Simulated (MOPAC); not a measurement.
**C8H14 (allylcyclopentane): PM6-D3H4**

We compute a geometry optimisation of C8H14 (allylcyclopentane). 

The calculation is run with MOPAC 23.2.5.

16 further runs of the same task are left out: 2 that didn't finish, 14 set aside as unsound or not needed.

**The experiment to reproduce.**

From CRC Handbook of Chemistry and Physics, for the gas at 298.15 K: heat of formation -5.8 kcal/mol.

The runs below are set against these values where they give the same quantity.

## (1) The molecule

The species is C8H14 (22 atoms), meant as a singlet with charge 0. SMILES: `C=CCC1CCCC1`. All atoms were displaced at random from a relaxed shape. The run starts from this shape.

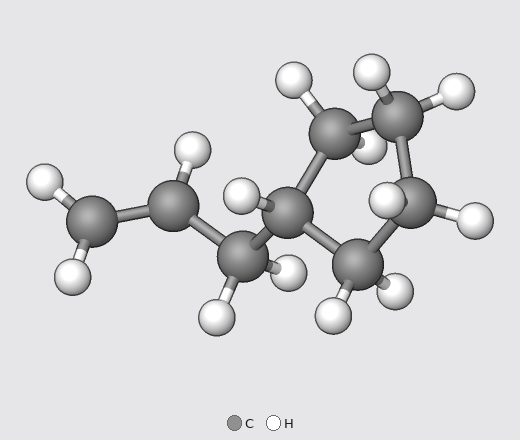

The structure, seen from a chosen angle (carbon grey, hydrogen white).

## (2) A structure relaxation at PM6-D3H4

Contents of run.mop:

```
cycles=300 gradients singlet disp gnorm=0.05 precise pm6-d3h4 aux(precision=9) threads=1
C8H14 charge 0

C     -0.669927    -2.891387     1.836902
C     -1.009846    -2.012721     0.902600
C     -0.128590    -1.497585    -0.172817
C      0.279202    -0.044689     0.044401
C     -0.891357     0.935607    -0.052758
C     -0.246536     2.306084    -0.288516
C      1.175870     2.022691    -0.887331
C      1.217921     0.495953    -1.028657
H     -1.340748    -3.207225     2.601541
H      0.318455    -3.325047     1.819419
H     -2.003677    -1.578150     0.926218
H      0.787356    -2.138295    -0.217497
H     -0.608205    -1.603598    -1.160741
H      0.735590     0.047073     1.027710
H     -1.496312     0.686382    -0.905570
H     -1.521883     0.940772     0.833091
H     -0.819718     2.948821    -0.938438
H     -0.120565     2.836158     0.656677
H      1.957016     2.338008    -0.210506
H      1.316638     2.503291    -1.830209
H      2.232764     0.095447    -0.919914
H      0.847979     0.206741    -1.998096
```

Launch:

```bash
$ mopac run.mop
```

run.out:

```text
MOPAC v23.2.5
PM6-D3H4 CALCULATION RESULTS
[...]
 *  GNORM      - EXIT WHEN GRADIENT NORM DROPS BELOW 0.050
[...]
           Empirical Formula: C8 H14  =    22 atoms
      MOLECULAR POINT GROUP   :   C1
[...]
 CYCLE:     1 TIME:   0.008 TIME LEFT:  2.00D  GRAD.:    88.488 HEAT:  5.888994
[...]
 CYCLE:   117 TIME:   0.004 TIME LEFT:  2.00D  GRAD.:     0.050 HEAT:-0.2959533
[...]
     SCF FIELD WAS ACHIEVED
[...]
                              SUM =         -0.29595 KCAL/MOL = FINAL HEAT OF FORMATION
          TOTAL ENERGY            =      -1170.35490 EV
          ELECTRONIC ENERGY       =      -6181.20282 EV
          CORE-CORE REPULSION     =       5010.84792 EV
          COSMO AREA              =        171.93 SQUARE ANGSTROMS
          COSMO VOLUME            =        170.51 CUBIC ANGSTROMS
          GRADIENT NORM           =          0.04992          =       0.01064 PER ATOM
          IONIZATION POTENTIAL    =         10.000093 EV
          HOMO LUMO ENERGIES (EV) =        -10.000  1.318
          NO. OF FILLED LEVELS    =         23
          MOLECULAR WEIGHT        =        110.1986         POINT GROUP:  C1
[...]
                             CARTESIAN COORDINATES
   1    C       -0.720948761    -3.133917060     1.652810159
   2    C       -0.971578023    -1.986914312     1.022793092
   3    C       -0.140284899    -1.450917865    -0.106500541
   4    C        0.278851964     0.010749665     0.132860442
   5    C       -0.888782003     1.021793476     0.033678693
   6    C       -0.272541846     2.346430892    -0.464301943
   7    C        1.150457429     2.026458316    -0.975645113
   8    C        1.313110672     0.495051329    -0.911756796
   9    H       -1.352458941    -3.499402238     2.459580408
  10    H        0.122695837    -3.773031556     1.404273822
  11    H       -1.825950304    -1.363368621     1.296038492
  12    H        0.783926534    -2.066679867    -0.233315223
  13    H       -0.737840875    -1.527993192    -1.049062828
[...]
              NET ATOMIC CHARGES AND DIPOLE CONTRIBUTIONS
  ATOM NO.   TYPE          CHARGE      No. of ELECS.   s-Pop       p-Pop
    1          C          -0.386373        4.3864     1.12137     3.26500
    2          C          -0.066078        4.0661     1.11065     2.95543
    3          C          -0.329045        4.3290     1.09480     3.23424
    4          C          -0.036593        4.0366     1.09226     2.94433
    5          C          -0.286434        4.2864     1.09910     3.18733
    6          C          -0.251797        4.2518     1.09396     3.15784
    7          C          -0.250528        4.2505     1.09352     3.15701
    8          C          -0.289365        4.2894     1.09925     3.19011
    9          H           0.152230        0.8478     0.84777
   10          H           0.153359        0.8466     0.84664
   11          H           0.131246        0.8688     0.86875
   12          H           0.148936        0.8511     0.85106
[...]
 DIPOLE           X         Y         Z       TOTAL
 POINT-CHG.     0.080     0.495    -0.323     0.597
 HYBRID        -0.017    -0.073    -0.069     0.102
 SUM            0.063     0.422    -0.392     0.580
[...]
 * JOB ENDED NORMALLY *
[...]
```

Run time: 0.66 s. Hardware: 1 thread of AMD EPYC 9R14 (Zen 4), shared host.

The path in brief:

```
step  energy from the first frame kept (eV)  largest force (eV/Å)
   0                                 0.0000                1.1915
   5                                -0.2175                0.4603
  10                                -0.2329                0.1592
  15                                -0.2416                0.2092
  20                                -0.2515                0.1020
  25                                -0.2616                0.1001
  30                                -0.2652                0.0375
  35                                -0.2657                0.0106
  40                                -0.2658                0.0046
  45                                -0.2658                0.0064
  50                                -0.2660                0.0092
  55                                -0.2661                0.0067
  60                                -0.2664                0.0086
  65                                -0.2669                0.0081
  70                                -0.2669                0.0038
  75                                -0.2668                0.0537
  80                                -0.2666                0.0732
  85                                -0.2673                0.0745
  90                                -0.2679                0.0226
  95                                -0.2680                0.0116
 100                                -0.2681                0.0191
 105                                -0.2682                0.0043
 110                                -0.2682                0.0013
 115                                -0.2682                0.0060
 116                                -0.2682                0.0012
```

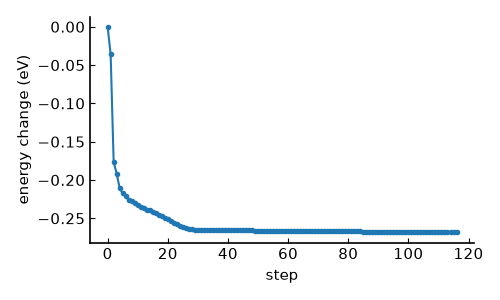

Energy along the run.

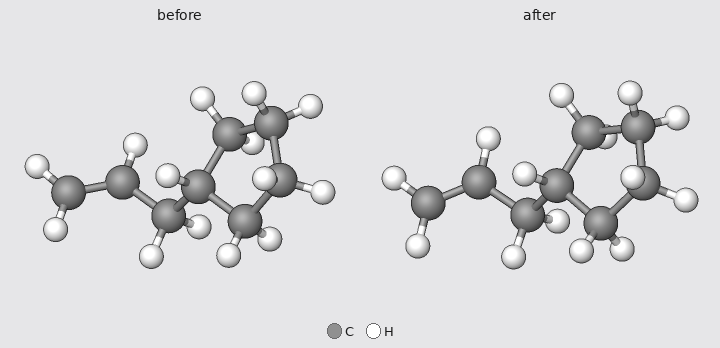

Before and after, at one scale.

After the run. Some bond lengths: C1–C2 1.332 Å, C2–C3 1.501 Å, C3–C4 1.539 Å, C4–C5 1.548 Å, C5–C6 1.544 Å, C6–C7 1.546 Å, C4–C8 1.548 Å, C7–C8 1.541 Å, C1–H9 1.088 Å, C1–H10 1.087 Å, C2–H11 1.092 Å, C3–H12 1.118 Å, C3–H13 1.119 Å, C4–H14 1.117 Å, C5–H15 1.112 Å, C5–H16 1.110 Å. Some angles: C1–C2–C3 124.0°, C2–C3–C4 111.9°, C3–C4–C5 113.9°, C3–C4–C8 112.0°, C5–C4–C8 104.9°, C4–C5–C6 106.3°, C5–C6–C7 107.3°, C6–C7–C8 106.8°, C4–C8–C7 105.6°, C1–C2–H11 121.3°.

## (3) Outcome

Level: PM6-D3H4.

```
               quantity          value
total energy at the end   -43.00975 Eh
          dipole moment         0.58 D
            HOMO energy      -10.00 eV
            LUMO energy        1.32 eV
          HOMO–LUMO gap       11.32 eV
      dispersion energy  -12.96 kJ/mol
      heat of formation  -0.3 kcal/mol
```

**Reading.** At the final geometry: Some bond lengths: C1–C2 1.332 Å, C2–C3 1.501 Å, C3–C4 1.539 Å, C4–C5 1.548 Å, C5–C6 1.544 Å, C6–C7 1.546 Å, C4–C8 1.548 Å, C7–C8 1.541 Å, C1–H9 1.088 Å, C1–H10 1.087 Å, C2–H11 1.092 Å, C3–H12 1.118 Å, C3–H13 1.119 Å, C4–H14 1.117 Å, C5–H15 1.112 Å, C5–H16 1.110 Å. Some angles: C1–C2–C3 124.0°, C2–C3–C4 111.9°, C3–C4–C5 113.9°, C3–C4–C8 112.0°, C5–C4–C8 104.9°, C4–C5–C6 106.3°, C5–C6–C7 107.3°, C6–C7–C8 106.8°, C4–C8–C7 105.6°, C1–C2–H11 121.3°. The optimisation took 116 steps and changed the energy by -0.268 eV. The measured heat of formation at 298 K is -5.8 kcal/mol (CRC Handbook of Chemistry and Physics); the method is off by +5.5 kcal/mol.
